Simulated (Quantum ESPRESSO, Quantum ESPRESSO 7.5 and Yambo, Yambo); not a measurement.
# Quasiparticle gap of AgBr (Fm-3m) in Yambo

Wanted: ground state, empty states, screening and self-energy for AgBr (Fm-3m).

Calculated with Quantum ESPRESSO 7.5 and Yambo 5.3.0; PBE and many-body steps on it, plane waves.

The database entry behind the starting cell differs from later determinations by our own check (about 0.6 % short of the room-temperature cell), so it need not match the best structure at ambient conditions.

## (1) Starting point

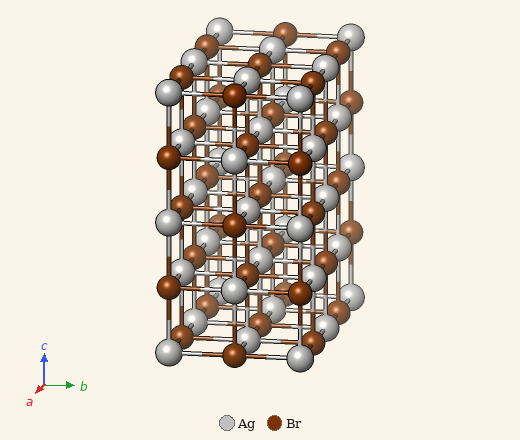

The cell as given, slightly off an axis (silver light grey, bromine brown). 2×1×2 cells are drawn. This picture shows the conventional cell, with its axes. Some periodic images of atoms are drawn too.

The cell and positions come from the Crystallography Open Database and are kept as given unless a step says otherwise.

## (2) Ground state

This step: Quantum ESPRESSO 7.5; DFT, PBE, plane waves, norm-conserving pseudopotentials.

The ground-state density comes first.

The input, pw.in:

```
&control
  calculation = 'scf'
  prefix = 'x'
  outdir = 'o'
  pseudo_dir = 'pseudo'
/
&system
  ibrav = 0
  nat = 2
  ntyp = 2
  ecutwfc = 76.0
  nbnd = 23
  force_symmorphic = .true.
/
&electrons
  conv_thr = 1e-10
  electron_maxstep = 80
  mixing_beta = 0.5
/
ATOMIC_SPECIES
  Ag 107.87 Ag.upf
  Br 79.904 Br.upf
CELL_PARAMETERS angstrom
  -0.0000000000 2.8701500000 2.8701500000
  2.8701500000 0.0000000000 2.8701500000
  2.8701500000 2.8701500000 0.0000000000
ATOMIC_POSITIONS crystal
  Ag 0.0000000000 0.0000000000 0.0000000000
  Br 0.5000000000 0.5000000000 0.5000000000
K_POINTS automatic
  6 6 6 0 0 0
```

Launch:

```sh
$ OMP_NUM_THREADS=1 mpirun -n 4 pw.x -nk 4 -in pw.in > pw.out
```

What it wrote:

```text
Program PWSCF v.7.5 starts

     This program is part of the open-source Quantum ESPRESSO suite
     for quantum simulation of materials; please cite
         "P. Giannozzi et al., J. Phys.:Condens. Matter 21 395502 (2009);
         "P. Giannozzi et al., J. Phys.:Condens. Matter 29 465901 (2017);
         "P. Giannozzi et al., J. Chem. Phys. 152 154105 (2020);
     in publications or presentations arising from this work. More details at
     Message from routine setup:
     using ibrav=0 with symmetry is DISCOURAGED, use correct ibrav instead

     G-vector sticks info

     bravais-lattice index     =            0
     lattice parameter (alat)  =       7.6704  a.u.
     unit-cell volume          =     319.1100 (a.u.)^3
     number of atoms/cell      =            2
     number of atomic types    =            2
     number of electrons       =        36.00
     number of Kohn-Sham states=           23
     kinetic-energy cutoff     =      76.0000  Ry
     charge density cutoff     =     304.0000  Ry
     scf convergence threshold =      1.0E-10
     mixing beta               =       0.5000
     number of iterations used =            8  plain     mixing
     Exchange-correlation= PBE
                           (   1   4   3   4   0   0   0)

     celldm(1)=   7.670408  celldm(2)=   0.000000  celldm(3)=   0.000000
     celldm(4)=   0.000000  celldm(5)=   0.000000  celldm(6)=   0.000000

     crystal axes: (cart. coord. in units of alat)
               a(1) = (  -0.000000   0.707107   0.707107 )
               a(2) = (   0.707107   0.000000   0.707107 )
               a(3) = (   0.707107   0.707107   0.000000 )

     reciprocal axes: (cart. coord. in units 2 pi/alat)
               b(1) = ( -0.707107  0.707107  0.707107 )
               b(2) = (  0.707107 -0.707107  0.707107 )
               b(3) = (  0.707107  0.707107 -0.707107 )
     Pseudo is Norm-conserving + core correction, Zval = 19.0
     Generated using ONCVPSP code by D. R. Hamann
     Using radial grid of 1538 points,  6 beta functions with:
     Pseudo is Norm-conserving + core correction, Zval = 17.0
     Generated using ONCVPSP code by D. R. Hamann
     Using radial grid of 1098 points,  6 beta functions with:
     Ag               19.00   107.87000     Ag( 1.00)
     Br               17.00    79.90400     Br( 1.00)

     48 Sym. Ops., with inversion, found

   Cartesian axes

     site n.     atom                  positions (alat units)
         1        Ag     tau(   1) = (   0.0000000   0.0000000   0.0000000  )
         2        Br     tau(   2) = (   0.7071068   0.7071068   0.7071068  )

     number of k points=    16
                       cart. coord. in units 2pi/alat
        k(    1) = (   0.0000000   0.0000000   0.0000000), wk =   0.0092593
        k(    2) = (   0.1178511   0.1178511  -0.1178511), wk =   0.0740741
        k(    3) = (   0.2357023   0.2357023  -0.2357023), wk =   0.0740741
        k(    4) = (  -0.3535534  -0.3535534   0.3535534), wk =   0.0370370
        k(    5) = (   0.2357023   0.0000000  -0.0000000), wk =   0.0555556
        k(    6) = (   0.3535534   0.1178511  -0.1178511), wk =   0.2222222
        k(    7) = (  -0.2357023  -0.4714045   0.4714045), wk =   0.2222222
        k(    8) = (  -0.1178511  -0.3535534   0.3535534), wk =   0.2222222
        k(    9) = (   0.0000000  -0.2357023   0.2357023), wk =   0.1111111
        k(   10) = (   0.4714045   0.0000000  -0.0000000), wk =   0.0555556
     [... 4 further rows ...]
        k(   15) = (  -0.1178511  -0.3535534   0.5892557), wk =   0.2222222
        k(   16) = (  -0.7071068   0.2357023   0.0000000), wk =   0.1111111

     Dense  grid:    28571 G-vectors     FFT dimensions: (  45,  45,  45)

     Initial potential from superposition of free atoms

     starting charge      35.9995, renormalised to      36.0000
     Starting wfcs are   19 randomized atomic wfcs +    4 random wfcs

     per-process dynamical memory:    25.2 Mb

     Self-consistent Calculation

     iteration #  1     ecut=    76.00 Ry     beta= 0.50

     Threshold (ethr) on eigenvalues was too large:
     Diagonalizing with lowered threshold

     total energy              =    -580.82680098 Ry
     estimated scf accuracy    <       0.02615972 Ry

     iteration #  2     ecut=    76.00 Ry     beta= 0.50

     total energy              =    -580.83395694 Ry
     estimated scf accuracy    <       0.00490549 Ry

     iteration #  3     ecut=    76.00 Ry     beta= 0.50

     total energy              =    -580.83484537 Ry
     estimated scf accuracy    <       0.00030269 Ry

     iteration #  4     ecut=    76.00 Ry     beta= 0.50

     total energy              =    -580.83487741 Ry
     estimated scf accuracy    <       0.00002288 Ry

     iteration #  5     ecut=    76.00 Ry     beta= 0.50

     total energy              =    -580.83487989 Ry
     estimated scf accuracy    <       0.00000155 Ry

     iteration #  6     ecut=    76.00 Ry     beta= 0.50

     total energy              =    -580.83488009 Ry
     estimated scf accuracy    <       0.00000002 Ry

     iteration #  7     ecut=    76.00 Ry     beta= 0.50

     total energy              =    -580.83488009 Ry
     estimated scf accuracy    <          2.1E-09 Ry

     iteration #  8     ecut=    76.00 Ry     beta= 0.50

     total energy              =    -580.83488010 Ry
     estimated scf accuracy    <          4.3E-10 Ry

     iteration #  9     ecut=    76.00 Ry     beta= 0.50

     End of self-consistent calculation

          k = 0.0000 0.0000 0.0000 (  3527 PWs)   bands (ev):

   -80.4270 -50.9589 -50.9589 -50.9585 -50.9585 -50.9585 -43.9487 -43.9487
   -43.9487  -5.3666   6.9216   6.9216   6.9216   6.9227   6.9227   7.7856
     7.7856   7.7856  10.3900  19.6462  19.6462  19.6462  20.8980

          k = 0.1179 0.1179-0.1179 (  3593 PWs)   bands (ev):

   -80.4272 -50.9590 -50.9590 -50.9585 -50.9585 -50.9585 -43.9491 -43.9488
   -43.9488  -5.2618   6.2563   6.3391   6.3391   6.9953   6.9953   7.3900
     8.4883   8.4883  11.7010  17.7741  18.8737  18.8737  20.6941

          k = 0.2357 0.2357-0.2357 (  3561 PWs)   bands (ev):

   -80.4270 -50.9590 -50.9590 -50.9585 -50.9585 -50.9585 -43.9499 -43.9489
   -43.9489  -5.0376   4.9735   5.7538   5.7538   7.1486   7.1486   7.4761
     9.3457   9.3457  13.2167  16.3783  17.1865  17.1865  21.0683

          k =-0.3536-0.3536 0.3536 (  3582 PWs)   bands (ev):

     [... further k-points ...]

     highest occupied, lowest unoccupied level (ev):     9.7176   10.3900

!    total energy              =    -580.83488010 Ry
     estimated scf accuracy    <          1.4E-11 Ry

     The total energy is the sum of the following terms:
     one-electron contribution =    -313.98120561 Ry
     hartree contribution      =     163.67628715 Ry
     xc contribution           =     -90.90372791 Ry
     ewald contribution        =    -339.62623373 Ry

     convergence has been achieved in   9 iterations

     XML data file, charge density, pseudopotentials, collected wavefunctions

=------------------------------------------------------------------------------=
   JOB DONE.
=------------------------------------------------------------------------------=
```

Run time: 5.8 s. Hardware: 4 MPI ranks of Arm Neoverse V2, shared host; peak memory 0.27 GiB; 23 s of CPU time.

Numbers from this step:

- total energy: -7902.6611 eV
- gap: 0.6724 eV
- k of the valence top: 0, 0, -0.5
- k of the conduction bottom: 0, 0, 0
- least direct gap: 2.604 eV

The gap is indirect, with the least direct gap 1.93 eV higher.

## (3) Bands along the symmetry lines

Levels along a band path, at the cheap level, show where the edges lie and whether the meshes to come will hold them.

The input, pw.in:

```
&control
  calculation = 'bands'
  prefix = 'x'
  outdir = 'o'
  pseudo_dir = 'pseudo'
/
&system
  ibrav = 0
  nat = 2
  ntyp = 2
  ecutwfc = 76.0
  nbnd = 24
  force_symmorphic = .true.
/
&electrons
  conv_thr = 1e-9
  electron_maxstep = 80
  diago_full_acc = .true.
  diago_thr_init = 5e-6
/
ATOMIC_SPECIES
  Ag 107.87 Ag.upf
  Br 79.904 Br.upf
CELL_PARAMETERS angstrom
  -0.0000000000 2.8701500000 2.8701500000
  2.8701500000 0.0000000000 2.8701500000
  2.8701500000 2.8701500000 0.0000000000
ATOMIC_POSITIONS crystal
  Ag 0.0000000000 0.0000000000 0.0000000000
  Br 0.5000000000 0.5000000000 0.5000000000
K_POINTS crystal
  50
  0.00000000 0.00000000 0.00000000 1
  0.06250000 0.00000000 0.06250000 1
  0.12500000 0.00000000 0.12500000 1
  0.18750000 0.00000000 0.18750000 1
  0.25000000 0.00000000 0.25000000 1
  0.31250000 0.00000000 0.31250000 1
  0.37500000 0.00000000 0.37500000 1
  0.43750000 0.00000000 0.43750000 1
  0.50000000 0.00000000 0.50000000 1
  0.51562500 0.03125000 0.51562500 1
  0.53125000 0.06250000 0.53125000 1
  0.54687500 0.09375000 0.54687500 1
  0.56250000 0.12500000 0.56250000 1
  0.57812500 0.15625000 0.57812500 1
  0.59375000 0.18750000 0.59375000 1
  0.60937500 0.21875000 0.60937500 1
  0.62500000 0.25000000 0.62500000 1
  0.37500000 0.37500000 0.75000000 1
  0.32812500 0.32812500 0.65625000 1
  0.28125000 0.28125000 0.56250000 1
  0.23437500 0.23437500 0.46875000 1
  0.18750000 0.18750000 0.37500000 1
  0.14062500 0.14062500 0.28125000 1
  0.09375000 0.09375000 0.18750000 1
  0.04687500 0.04687500 0.09375000 1
  0.00000000 0.00000000 0.00000000 1
  0.06250000 0.06250000 0.06250000 1
  0.12500000 0.12500000 0.12500000 1
  0.18750000 0.18750000 0.18750000 1
  0.25000000 0.25000000 0.25000000 1
  0.31250000 0.31250000 0.31250000 1
  0.37500000 0.37500000 0.37500000 1
  0.43750000 0.43750000 0.43750000 1
  0.50000000 0.50000000 0.50000000 1
  0.50000000 0.46875000 0.53125000 1
  0.50000000 0.43750000 0.56250000 1
  0.50000000 0.40625000 0.59375000 1
  0.50000000 0.37500000 0.62500000 1
  0.50000000 0.34375000 0.65625000 1
  0.50000000 0.31250000 0.68750000 1
  0.50000000 0.28125000 0.71875000 1
  0.50000000 0.25000000 0.75000000 1
  0.50000000 0.21875000 0.71875000 1
  0.50000000 0.18750000 0.68750000 1
  0.50000000 0.15625000 0.65625000 1
  0.50000000 0.12500000 0.62500000 1
  0.50000000 0.09375000 0.59375000 1
  0.50000000 0.06250000 0.56250000 1
  0.50000000 0.03125000 0.53125000 1
  0.50000000 0.00000000 0.50000000 1
```

What it wrote:

```text
[banner, memory and clock lines left out]
Program PWSCF v.7.5 starts

     Atomic positions and unit cell read from directory:
     o/x.save/

     Message from routine setup:
     using ibrav=0 with symmetry is DISCOURAGED, use correct ibrav instead

     G-vector sticks info

     bravais-lattice index     =            0
     lattice parameter (alat)  =       7.6704  a.u.
     unit-cell volume          =     319.1100 (a.u.)^3
     number of atoms/cell      =            2
     number of atomic types    =            2
     number of electrons       =        36.00
     number of Kohn-Sham states=           24
     kinetic-energy cutoff     =      76.0000  Ry
     charge density cutoff     =     304.0000  Ry
     Exchange-correlation= PBE
                           (   1   4   3   4   0   0   0)

     celldm(1)=   7.670408  celldm(2)=   0.000000  celldm(3)=   0.000000
     celldm(4)=   0.000000  celldm(5)=   0.000000  celldm(6)=   0.000000

     crystal axes: (cart. coord. in units of alat)
               a(1) = (  -0.000000   0.707107   0.707107 )
               a(2) = (   0.707107   0.000000   0.707107 )
               a(3) = (   0.707107   0.707107   0.000000 )

     reciprocal axes: (cart. coord. in units 2 pi/alat)
               b(1) = ( -0.707107  0.707107  0.707107 )
               b(2) = (  0.707107 -0.707107  0.707107 )
               b(3) = (  0.707107  0.707107 -0.707107 )
     Pseudo is Norm-conserving + core correction, Zval = 19.0
     Generated using ONCVPSP code by D. R. Hamann
     Using radial grid of 1538 points,  6 beta functions with:
     Pseudo is Norm-conserving + core correction, Zval = 17.0
     Generated using ONCVPSP code by D. R. Hamann
     Using radial grid of 1098 points,  6 beta functions with:
     Ag               19.00   107.87000     Ag( 1.00)
     Br               17.00    79.90400     Br( 1.00)

     48 Sym. Ops., with inversion, found

   Cartesian axes

     site n.     atom                  positions (alat units)
         1        Ag     tau(   1) = (   0.0000000   0.0000000   0.0000000  )
         2        Br     tau(   2) = (   0.7071068   0.7071068   0.7071068  )

     number of k points=    50
                       cart. coord. in units 2pi/alat
        k(    1) = (   0.0000000   0.0000000   0.0000000), wk =   0.0400000
        k(    2) = (   0.0000000   0.0883883   0.0000000), wk =   0.0400000
        k(    3) = (   0.0000000   0.1767767   0.0000000), wk =   0.0400000
[...]
[... 38 further rows ...]
        k(   49) = (   0.0441942   0.7071068   0.0000000), wk =   0.0400000
        k(   50) = (   0.0000000   0.7071068   0.0000000), wk =   0.0400000

     Dense  grid:    28571 G-vectors     FFT dimensions: (  45,  45,  45)

     The potential is recalculated from file :
     o/x.save/charge-density

     Starting wfcs are   19 randomized atomic wfcs +    5 random wfcs

     Band Structure Calculation

     End of band structure calculation

          k = 0.0000 0.0000 0.0000 (  3527 PWs)   bands (ev):

   -80.4270 -50.9589 -50.9589 -50.9585 -50.9585 -50.9585 -43.9487 -43.9487
   -43.9487  -5.3666   6.9216   6.9216   6.9216   6.9226   6.9226   7.7856
     7.7856   7.7856  10.3900  19.6462  19.6462  19.6462  20.8980  21.5270

          k = 0.0000 0.0884 0.0000 (  3587 PWs)   bands (ev):

[...]
k = 0.0000 0.1768 0.0000 (  3591 PWs)   bands (ev):

[...]
k =-0.0000 0.2652 0.0000 (  3583 PWs)   bands (ev):

[...]
k = 0.0000 0.4419-0.0000 (  3559 PWs)   bands (ev):

[...]
k =-0.0000 0.5303 0.0000 (  3547 PWs)   bands (ev):

[...]
k = 0.0000 0.6187-0.0000 (  3559 PWs)   bands (ev):

[...]
k = 0.4640 0.4640-0.0000 (  3578 PWs)   bands (ev):

[...]
k = 0.3315 0.3315-0.0000 (  3561 PWs)   bands (ev):

[...]
k = 0.3094 0.7071-0.0000 (  3576 PWs)   bands (ev):

[...]
k = 0.2210 0.7071-0.0000 (  3576 PWs)   bands (ev):

[...]
k = 0.1768 0.7071-0.0000 (  3560 PWs)   bands (ev):

[...]
k = 0.0442 0.7071 0.0000 (  3558 PWs)   bands (ev):

[...]
k = 0.0000 0.7071 0.0000 (  3572 PWs)   bands (ev):

[...]
-43.9494  -4.8887   5.4380   6.6483   6.8811   6.8811   7.0829   7.3319
     7.3319   7.4335  11.3211  16.7790  18.7866  20.7737  20.7737  24.6711

     XML data file, pseudopotentials, collected wavefunctions
```

The job ended after 4.5 s (4 MPI ranks; peak memory 0.23 GiB; 18 s of CPU time).

Numbers from this step:

| Item | Value |
| --- | --- |
| gap | 0.6724 eV |
| k of the valence top | 0.5, 0.5, 0.5 |
| k of the conduction bottom | 0, 0, 0 |
| least direct gap | 2.604 eV |

The gap is 0.672 eV, as in the run before at this level.

Electronic bands along the path, in eV, zero at the top of the highest filled band:

```tsv
point	band 15	band 16	band 17	band 18	band 19	band 20	band 21	band 22
Γ	-2.79	-1.93	-1.93	-1.93	0.67	9.93	9.93	9.93
X	-2.63	-2.39	-2.39	-2.28	1.60	7.06	9.07	11.06
U	-2.44	-2.22	-2.02	-1.21	2.97	6.84	8.24	9.19
jump to K	-2.44	-2.22	-2.02	-1.21	2.97	6.84	8.24	9.19
Γ	-2.79	-1.93	-1.93	-1.93	0.67	9.93	9.93	9.93
L	-2.49	-2.15	0.00	0.00	3.74	6.59	6.77	6.77
W	-2.37	-2.29	-2.29	-1.53	3.79	7.15	7.68	7.68
X	-2.63	-2.39	-2.39	-2.28	1.60	7.06	9.07	11.06
```

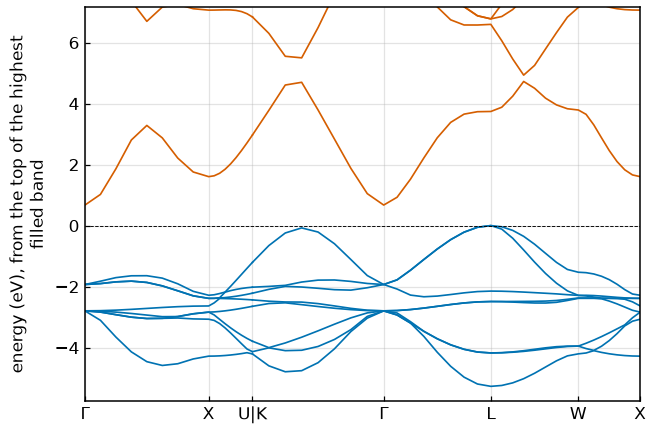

Electronic bands along the path; lines of filled and empty bands in two colours.

## (4) Empty states on the mesh, 4×4×4 mesh, 125 bands

The sums over transitions need many empty states on a uniform mesh; this step solves for them.

The input, pw.in:

```
&control
  calculation = 'nscf'
  prefix = 'x'
  outdir = 'o'
  pseudo_dir = 'pseudo'
/
&system
  ibrav = 0
  nat = 2
  ntyp = 2
  ecutwfc = 76.0
  nbnd = 125
  force_symmorphic = .true.
/
&electrons
  conv_thr = 1e-9
  electron_maxstep = 80
  diago_full_acc = .true.
  diago_thr_init = 5e-6
/
ATOMIC_SPECIES
  Ag 107.87 Ag.upf
  Br 79.904 Br.upf
CELL_PARAMETERS angstrom
  -0.0000000000 2.8701500000 2.8701500000
  2.8701500000 0.0000000000 2.8701500000
  2.8701500000 2.8701500000 0.0000000000
ATOMIC_POSITIONS crystal
  Ag 0.0000000000 0.0000000000 0.0000000000
  Br 0.5000000000 0.5000000000 0.5000000000
K_POINTS automatic
  4 4 4 0 0 0
```

What it wrote:

```text
[banner, memory and clock lines left out]
Program PWSCF v.7.5 starts

     Atomic positions and unit cell read from directory:
     o/x.save/

     Message from routine setup:
     using ibrav=0 with symmetry is DISCOURAGED, use correct ibrav instead

     G-vector sticks info

     bravais-lattice index     =            0
     lattice parameter (alat)  =       7.6704  a.u.
     unit-cell volume          =     319.1100 (a.u.)^3
     number of atoms/cell      =            2
     number of atomic types    =            2
     number of electrons       =        36.00
     number of Kohn-Sham states=          125
     kinetic-energy cutoff     =      76.0000  Ry
     charge density cutoff     =     304.0000  Ry
     Exchange-correlation= PBE
                           (   1   4   3   4   0   0   0)

     celldm(1)=   7.670408  celldm(2)=   0.000000  celldm(3)=   0.000000
     celldm(4)=   0.000000  celldm(5)=   0.000000  celldm(6)=   0.000000

     crystal axes: (cart. coord. in units of alat)
               a(1) = (  -0.000000   0.707107   0.707107 )
               a(2) = (   0.707107   0.000000   0.707107 )
               a(3) = (   0.707107   0.707107   0.000000 )

     reciprocal axes: (cart. coord. in units 2 pi/alat)
               b(1) = ( -0.707107  0.707107  0.707107 )
               b(2) = (  0.707107 -0.707107  0.707107 )
               b(3) = (  0.707107  0.707107 -0.707107 )
     Pseudo is Norm-conserving + core correction, Zval = 19.0
     Generated using ONCVPSP code by D. R. Hamann
     Using radial grid of 1538 points,  6 beta functions with:
     Pseudo is Norm-conserving + core correction, Zval = 17.0
     Generated using ONCVPSP code by D. R. Hamann
     Using radial grid of 1098 points,  6 beta functions with:
     Ag               19.00   107.87000     Ag( 1.00)
     Br               17.00    79.90400     Br( 1.00)

     48 Sym. Ops., with inversion, found

   Cartesian axes

     site n.     atom                  positions (alat units)
         1        Ag     tau(   1) = (   0.0000000   0.0000000   0.0000000  )
         2        Br     tau(   2) = (   0.7071068   0.7071068   0.7071068  )

     number of k points=     8
                       cart. coord. in units 2pi/alat
        k(    1) = (   0.0000000   0.0000000   0.0000000), wk =   0.0312500
        k(    2) = (   0.1767767   0.1767767  -0.1767767), wk =   0.2500000
        k(    3) = (  -0.3535534  -0.3535534   0.3535534), wk =   0.1250000
[...]
k(    7) = (  -0.7071068   0.0000000   0.0000000), wk =   0.0937500
        k(    8) = (  -0.7071068   0.3535534   0.0000000), wk =   0.1875000

     Dense  grid:    28571 G-vectors     FFT dimensions: (  45,  45,  45)

     The potential is recalculated from file :
     o/x.save/charge-density

     Starting wfcs are   19 randomized atomic wfcs +  106 random wfcs

     Band Structure Calculation

     End of band structure calculation

          k = 0.0000 0.0000 0.0000 (  3527 PWs)   bands (ev):

   -80.4270 -50.9589 -50.9589 -50.9585 -50.9585 -50.9585 -43.9487 -43.9487
   -43.9487  -5.3666   6.9216   6.9216   6.9216   6.9226   6.9226   7.7856
     7.7856   7.7856  10.3900  19.6462  19.6462  19.6462  20.8980  21.5270
[...]
[... 4 further rows ...]
[...]
96.4873  98.4778  98.4778  98.4778  99.9003

          k = 0.1768 0.1768-0.1768 (  3590 PWs)   bands (ev):

[...]
[... 4 further rows ...]
[...]
99.7724 101.4867 102.0659 102.0659 102.1876

          k =-0.3536-0.3536 0.3536 (  3582 PWs)   bands (ev):

[...]
66.8888  67.6590  68.1242  68.7897  69.2319  69.2319  71.0270  71.0270
     [... 4 further rows ...]
    96.4317  96.6815  96.7006  96.7006  98.1345  98.1345  98.6422  98.6422
    99.4867  99.4867 100.0994 100.3273 100.8776

          k = 0.3536 0.0000 0.0000 (  3591 PWs)   bands (ev):

     [... further k-points ...]

     highest occupied, lowest unoccupied level (ev):     9.7176   10.3900

     XML data file, pseudopotentials, collected wavefunctions
```

Wall time 6.8 s (4 MPI ranks); peak memory 0.35 GiB; 27 s of CPU time.

Numbers from this step:

* gap: 0.6724 eV
* k of the valence top: 0, 0, -0.5
* k of the conduction bottom: 0, 0, 0
* least direct gap: 2.604 eV
* k points computed: 8
* lowest point of the top converged band, above the valence top: 90.1828 eV

On this mesh the gap is 0.672 eV.

[end of part 1 of 2]

[Paths, hosts, dates, memory and timing lines, banners, echoed tables and standing remarks are left out of the program output.]

[Logs are printed without paths, hosts, clocks, repeated set-up lines and the standing remarks that a program may print on its own settings, such as how far it seeks lower states.]

[Runs of the session that timed out or met a known fault of the program may be left out.]

[Hosts, paths, dates, database ids (printed as entryN), source tags and the programs' standing remarks are cut or masked in the printed files.]
